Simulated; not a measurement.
Run report: CH6BClSn, molecular dynamics (part 1 of 2)

System: CH6BClSn, SMILES C[BH][SnH2][Cl].
Method: UKS r2SCAN/def2-SVP.

The geometry comes from this level: PBE0-D4/def2-TZVP. Figures and captions count atoms from 1; the log counts them from 0 in places.

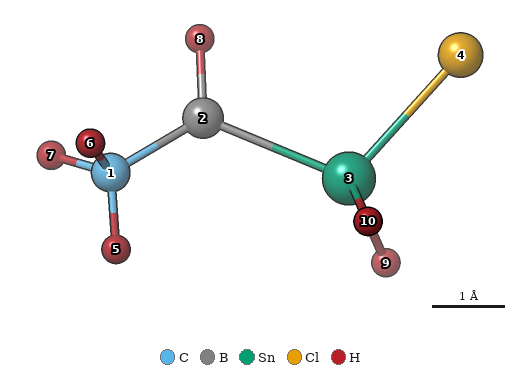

Fig. 1: The starting structure (ball-and-stick view, seen at a tilt; atoms are numbered from 1 in the order of the input). Sticks mark near contacts. Bond lengths as drawn: B–C 1.55 Å, B–H 1.20 Å, B–Sn 2.25 Å, Cl–Sn 2.35 Å, C–H 1.09 to 1.11 Å and H–Sn 1.71 Å.

### Input
```yaml
crystal:
  periodic: [false, false, false]
  atoms:
    - {symbol: C, position_ang: [-1.466286, 0.900811, -0.145386]}
    - {symbol: B, position_ang: [-0.612913, -0.376520, -0.313671]}
    - {symbol: Sn, position_ang: [1.515670, -0.524021, 0.414586]}
    - {symbol: Cl, position_ang: [2.480712, -2.454275, -0.519195]}
    - {symbol: H, position_ang: [-1.147296, 1.620047, 0.610110]}
    - {symbol: H, position_ang: [-1.354180, 1.404093, -1.123446]}
    - {symbol: H, position_ang: [-2.537240, 0.703116, -0.048972]}
    - {symbol: H, position_ang: [-1.045933, -1.322404, -0.903311]}
    - {symbol: H, position_ang: [1.689384, -0.741825, 2.102293]}
    - {symbol: H, position_ang: [2.561282, 0.739878, -0.070210]}
basis:
  gaussian: {orbitals: def2-SVP}
magnetization: {spin_polarized: true, initial_magnetization: 0}
hamiltonian: {xc: {name: r2SCAN}}
md: {timestep: 0.5 fs, n_steps: 50, ensemble: nvt_nose_hoover, temperature: 1000, initial_velocities: maxwell_boltzmann, seed: 46}
```

Hardware: 4 threads of Intel Xeon, 15 GiB of memory available, shared host.

Launched with:
```bash
dft run in.yaml --threads 4 --pin off --events-out ev --progress --plain --max-ram 10444MiB
```

### Output
```
Functional definition: r2SCAN
  name "r2SCAN"
  cite "Furness, Kaplan, Ning, Perdew & Sun, J. Phys. Chem. Lett. 11, 8208 (2020) doi:10.1021/acs.jpclett.0c02405"
  cite "Furness, Kaplan, Ning, Perdew & Sun, J. Phys. Chem. Lett. 11, 9248 (2020) doi:10.1021/acs.jpclett.0c03077"
  parent r2scan
  parameter k0 = 0.174
  parameter k1 = 0.065
  parameter a1 = 4.9479
  exchange = r2scan_x(k0 = k0, k1 = k1, a1 = a1)
  correlation = r2scan_c
1146 factors; their error is unknown
mean field evaluation 1: about -20154.7942 eV, gradient 3.3e1 eV
mean field evaluation 2: about -20150.8665 eV, gradient 4.1e1 eV
mean field evaluation 4: about -20160.2961 eV, gradient 1.1e0 eV
mean field evaluation 8: about -20160.2709 eV, gradient 2.4e-2 eV
mean field -20160.27090267 eV, -740.8762905509 hartree, gradient 2.6e-5 eV, S^2 0.000000; 0 other end points of the search recorded, 0 dependent functions left out
the calculation of the forces begins
reference -20160.27091624 eV, -740.8762910494 hartree; 28, 28 occupied and 74, 74 virtual orbitals, 1146 factors
md step     0: t =     0.00 fs  T =  1000.0 K  F+E_penalty+E_count = -20160.27090267 eV  E_kin = 1.034080 eV  conserved = -20159.23682268 eV  (31 SCF iters)
these checks for a lower state are left out or cut short: starts, cluster_reference, orbital_swaps, neighbouring_geometries, increment
1146 factors; their error is unknown
mean field evaluation 16: about -20160.2717 eV, gradient 1.6e0 eV
mean field -20160.24563943 eV, -740.8753621438 hartree, gradient 7.7e-6 eV, S^2 0.000000; 0 other end points of the search recorded, 0 dependent functions left out
the calculation of the forces begins
reference -20160.24565298 eV, -740.8753626416 hartree; 28, 28 occupied and 74, 74 virtual orbitals, 1146 factors
md step     1: t =     0.50 fs  T =   975.7 K  F+E_penalty+E_count = -20160.24563943 eV  E_kin = 1.008997 eV  conserved = -20159.23664261 eV  (33 SCF iters)
[... from here on the SCF iterations and repeated set-up lines of each step are left out, up to the last step ...]
md step     2: t =     1.00 fs  T =   914.3 K  F+E_penalty+E_count = -20160.18107567 eV  E_kin = 0.945429 eV  conserved = -20159.23564837 eV  (33 SCF iters)
md step     3: t =     1.50 fs  T =   831.2 K  F+E_penalty+E_count = -20160.09362365 eV  E_kin = 0.859478 eV  conserved = -20159.23415271 eV  (33 SCF iters)
md step     4: t =     2.00 fs  T =   748.5 K  F+E_penalty+E_count = -20160.00683942 eV  E_kin = 0.773996 eV  conserved = -20159.23286265 eV  (33 SCF iters)
md step     5: t =     2.50 fs  T =   685.0 K  F+E_penalty+E_count = -20159.94074860 eV  E_kin = 0.708359 eV  conserved = -20159.23242824 eV  (33 SCF iters)
md step     6: t =     3.00 fs  T =   647.4 K  F+E_penalty+E_count = -20159.90229066 eV  E_kin = 0.669446 eV  conserved = -20159.23291294 eV  (33 SCF iters)
md step     7: t =     3.50 fs  T =   629.2 K  F+E_penalty+E_count = -20159.88428304 eV  E_kin = 0.650596 eV  conserved = -20159.23379469 eV  (33 SCF iters)
md step     8: t =     4.00 fs  T =   617.6 K  F+E_penalty+E_count = -20159.87292612 eV  E_kin = 0.638604 eV  conserved = -20159.23447995 eV  (33 SCF iters)
md step     9: t =     4.50 fs  T =   601.7 K  F+E_penalty+E_count = -20159.85672600 eV  E_kin = 0.622231 eV  conserved = -20159.23471410 eV  (32 SCF iters)
md step    10: t =     5.00 fs  T =   576.9 K  F+E_penalty+E_count = -20159.83079081 eV  E_kin = 0.596511 eV  conserved = -20159.23457117 eV  (34 SCF iters)
md step    11: t =     5.50 fs  T =   543.8 K  F+E_penalty+E_count = -20159.79621298 eV  E_kin = 0.562348 eV  conserved = -20159.23423646 eV  (33 SCF iters)
md step    12: t =     6.00 fs  T =   506.8 K  F+E_penalty+E_count = -20159.75748971 eV  E_kin = 0.524100 eV  conserved = -20159.23384881 eV  (33 SCF iters)
md step    13: t =     6.50 fs  T =   471.4 K  F+E_penalty+E_count = -20159.72037724 eV  E_kin = 0.487465 eV  conserved = -20159.23346610 eV  (34 SCF iters)
md step    14: t =     7.00 fs  T =   443.3 K  F+E_penalty+E_count = -20159.69081941 eV  E_kin = 0.458362 eV  conserved = -20159.23311150 eV  (33 SCF iters)
md step    15: t =     7.50 fs  T =   427.7 K  F+E_penalty+E_count = -20159.67438942 eV  E_kin = 0.442324 eV  conserved = -20159.23282796 eV  (33 SCF iters)
md step    16: t =     8.00 fs  T =   429.0 K  F+E_penalty+E_count = -20159.67547531 eV  E_kin = 0.443654 eV  conserved = -20159.23270314 eV  (32 SCF iters)
md step    17: t =     8.50 fs  T =   448.8 K  F+E_penalty+E_count = -20159.69588245 eV  E_kin = 0.464056 eV  conserved = -20159.23284363 eV  (34 SCF iters)
md step    18: t =     9.00 fs  T =   484.6 K  F+E_penalty+E_count = -20159.73324752 eV  E_kin = 0.501110 eV  conserved = -20159.23331244 eV  (32 SCF iters)
md step    19: t =     9.50 fs  T =   529.4 K  F+E_penalty+E_count = -20159.78018673 eV  E_kin = 0.547479 eV  conserved = -20159.23406670 eV  (34 SCF iters)
md step    20: t =    10.00 fs  T =   572.2 K  F+E_penalty+E_count = -20159.82509328 eV  E_kin = 0.591735 eV  conserved = -20159.23493117 eV  (33 SCF iters)
md step    21: t =    10.50 fs  T =   600.7 K  F+E_penalty+E_count = -20159.85498332 eV  E_kin = 0.621186 eV  conserved = -20159.23561045 eV  (33 SCF iters)
md step    22: t =    11.00 fs  T =   605.8 K  F+E_penalty+E_count = -20159.86010473 eV  E_kin = 0.626415 eV  conserved = -20159.23576319 eV  (34 SCF iters)
md step    23: t =    11.50 fs  T =   586.3 K  F+E_penalty+E_count = -20159.83905387 eV  E_kin = 0.606234 eV  conserved = -20159.23516337 eV  (34 SCF iters)
md step    24: t =    12.00 fs  T =   551.8 K  F+E_penalty+E_count = -20159.80187303 eV  E_kin = 0.570556 eV  conserved = -20159.23392922 eV  (34 SCF iters)
md step    25: t =    12.50 fs  T =   520.3 K  F+E_penalty+E_count = -20159.76782232 eV  E_kin = 0.538060 eV  conserved = -20159.23264171 eV  (34 SCF iters)
md step    26: t =    13.00 fs  T =   510.2 K  F+E_penalty+E_count = -20159.75653583 eV  E_kin = 0.527632 eV  conserved = -20159.23205182 eV  (33 SCF iters)
md step    27: t =    13.50 fs  T =   529.9 K  F+E_penalty+E_count = -20159.77703858 eV  E_kin = 0.547982 eV  conserved = -20159.23248963 eV  (34 SCF iters)
md step    28: t =    14.00 fs  T =   573.5 K  F+E_penalty+E_count = -20159.82293467 eV  E_kin = 0.593089 eV  conserved = -20159.23359416 eV  (34 SCF iters)
md step    29: t =    14.50 fs  T =   625.6 K  F+E_penalty+E_count = -20159.87748869 eV  E_kin = 0.646904 eV  conserved = -20159.23469029 eV  (34 SCF iters)
md step    30: t =    15.00 fs  T =   669.8 K  F+E_penalty+E_count = -20159.92345708 eV  E_kin = 0.692626 eV  conserved = -20159.23533468 eV  (33 SCF iters)
md step    31: t =    15.50 fs  T =   695.7 K  F+E_penalty+E_count = -20159.94997860 eV  E_kin = 0.719436 eV  conserved = -20159.23547777 eV  (33 SCF iters)
md step    32: t =    16.00 fs  T =   700.1 K  F+E_penalty+E_count = -20159.95382838 eV  E_kin = 0.723931 eV  conserved = -20159.23528504 eV  (34 SCF iters)
md step    33: t =    16.50 fs  T =   684.8 K  F+E_penalty+E_count = -20159.93725850 eV  E_kin = 0.708172 eV  conserved = -20159.23493497 eV  (33 SCF iters)
md step    34: t =    17.00 fs  T =   654.8 K  F+E_penalty+E_count = -20159.90538420 eV  E_kin = 0.677163 eV  conserved = -20159.23452632 eV  (34 SCF iters)
md step    35: t =    17.50 fs  T =   616.2 K  F+E_penalty+E_count = -20159.86455793 eV  E_kin = 0.637212 eV  conserved = -20159.23409509 eV  (34 SCF iters)
md step    36: t =    18.00 fs  T =   575.5 K  F+E_penalty+E_count = -20159.82163861 eV  E_kin = 0.595153 eV  conserved = -20159.23366470 eV  (34 SCF iters)
md step    37: t =    18.50 fs  T =   539.4 K  F+E_penalty+E_count = -20159.78346379 eV  E_kin = 0.557770 eV  conserved = -20159.23328651 eV  (32 SCF iters)
md step    38: t =    19.00 fs  T =   513.4 K  F+E_penalty+E_count = -20159.75595836 eV  E_kin = 0.530909 eV  conserved = -20159.23304665 eV  (33 SCF iters)
md step    39: t =    19.50 fs  T =   501.1 K  F+E_penalty+E_count = -20159.74279074 eV  E_kin = 0.518152 eV  conserved = -20159.23303840 eV  (34 SCF iters)
md step    40: t =    20.00 fs  T =   502.4 K  F+E_penalty+E_count = -20159.74398411 eV  E_kin = 0.519475 eV  conserved = -20159.23332023 eV  (34 SCF iters)
md step    41: t =    20.50 fs  T =   513.0 K  F+E_penalty+E_count = -20159.75512363 eV  E_kin = 0.530488 eV  conserved = -20159.23387584 eV  (35 SCF iters)
md step    42: t =    21.00 fs  T =   525.0 K  F+E_penalty+E_count = -20159.76775705 eV  E_kin = 0.542863 eV  conserved = -20159.23458716 eV  (34 SCF iters)
md step    43: t =    21.50 fs  T =   528.3 K  F+E_penalty+E_count = -20159.77139495 eV  E_kin = 0.546343 eV  conserved = -20159.23521792 eV  (35 SCF iters)
md step    44: t =    22.00 fs  T =   514.9 K  F+E_penalty+E_count = -20159.75726311 eV  E_kin = 0.532467 eV  conserved = -20159.23544351 eV  (35 SCF iters)
md step    45: t =    22.50 fs  T =   482.9 K  F+E_penalty+E_count = -20159.72320735 eV  E_kin = 0.499345 eV  conserved = -20159.23498350 eV  (34 SCF iters)
md step    46: t =    23.00 fs  T =   440.3 K  F+E_penalty+E_count = -20159.67756712 eV  E_kin = 0.455273 eV  conserved = -20159.23386657 eV  (33 SCF iters)
md step    47: t =    23.50 fs  T =   403.8 K  F+E_penalty+E_count = -20159.63820041 eV  E_kin = 0.417577 eV  conserved = -20159.23262039 eV  (34 SCF iters)
md step    48: t =    24.00 fs  T =   391.3 K  F+E_penalty+E_count = -20159.62428345 eV  E_kin = 0.404657 eV  conserved = -20159.23203596 eV  (34 SCF iters)
md step    49: t =    24.50 fs  T =   411.0 K  F+E_penalty+E_count = -20159.64468657 eV  E_kin = 0.425009 eV  conserved = -20159.23251745 eV  (34 SCF iters)
these checks for a lower state are left out or cut short: starts, cluster_reference, orbital_swaps, neighbouring_geometries, increment
1146 factors; their error is unknown
mean field -20159.69210283 eV, -740.8550200488 hartree, gradient 7.0e-6 eV, S^2 0.000000; 0 other end points of the search recorded, 0 dependent functions left out
the calculation of the forces begins
reference -20159.69211639 eV, -740.8550205472 hartree; 28, 28 occupied and 74, 74 virtual orbitals, 1146 factors
1146 factors; their error is unknown
mean field evaluation 416: about -20159.6921 eV, gradient 5.4e-5 eV
mean field -20159.69210283 eV, -740.8550200488 hartree, gradient 6.9e-6 eV, S^2 0.000000; 1 other end points of the search recorded, 0 dependent functions left out
the calculation of the forces begins
reference -20159.69211639 eV, -740.8550205472 hartree; 28, 28 occupied and 74, 74 virtual orbitals, 1146 factors
md step    50: t =    25.00 fs  T =   456.2 K  F+E_penalty+E_count = -20159.69210283 eV  E_kin = 0.471711 eV  conserved = -20159.23371063 eV  (33 SCF iters)
```

The run behind this (10 atoms in its input) took 79 s (wall time) on 4 threads of Intel Xeon 6975P-C. The machine was shared with other jobs. The program was a development build.
